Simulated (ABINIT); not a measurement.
# Neighbours in CdI₂, shell by shell

CdI₂ in the trigonal space group P3̄m1; a = 4.245 Å and c = 6.816 Å. This is the relaxed structure, by PBE with D3(BJ) dispersion in ABINIT.

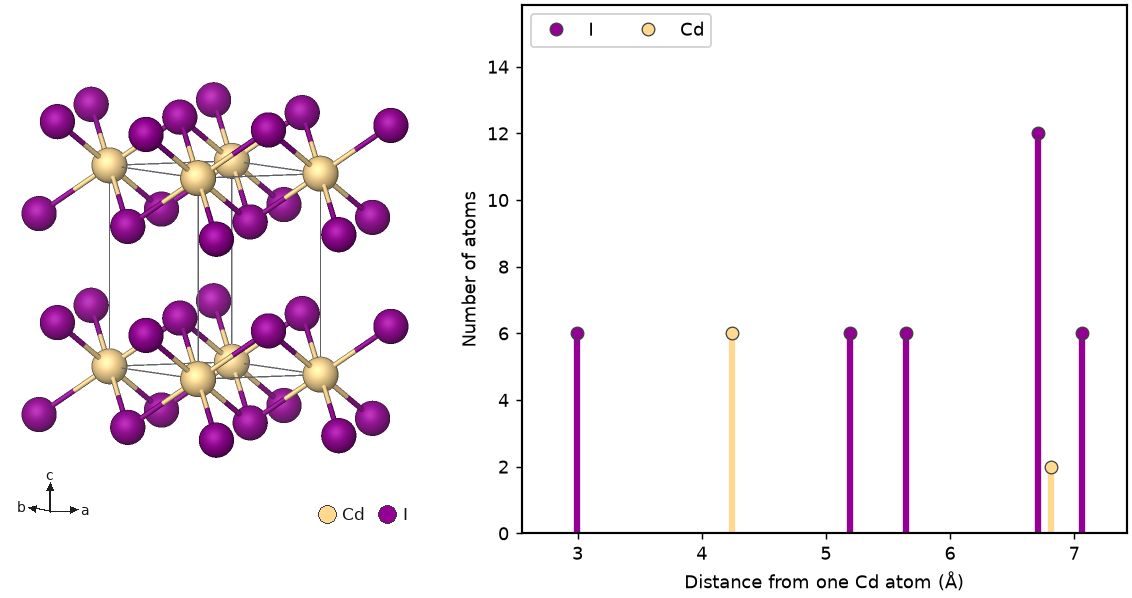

Counting outward from one Cd, the atoms come in shells: 6 I at 3.00 Å, 6 Cd at 4.24 Å, 6 I at 5.20 Å and 6 I at 5.65 Å. These are the distances at which a pair distribution function of the crystal peaks. The nearest other Cd atoms lie 4.24 Å away, 1.42 times as far as the first shell.

| distance (Å) | element | atoms |
| --- | --- | --- |
| 3.000 | I | 6 |
| 4.245 | Cd | 6 |
| 5.198 | I | 6 |
| 5.646 | I | 6 |
| 6.711 | I | 12 |
| 6.816 | Cd | 2 |
| 7.064 | I | 6 |

Measured cost: 4.2 min on 4 MPI ranks of Arm Neoverse V1, shared host (ABINIT, relax cell and atoms, PBE+D3(BJ), CdI2, 3 atoms, k-mesh 6×6×4, cutoff 544.2 eV).
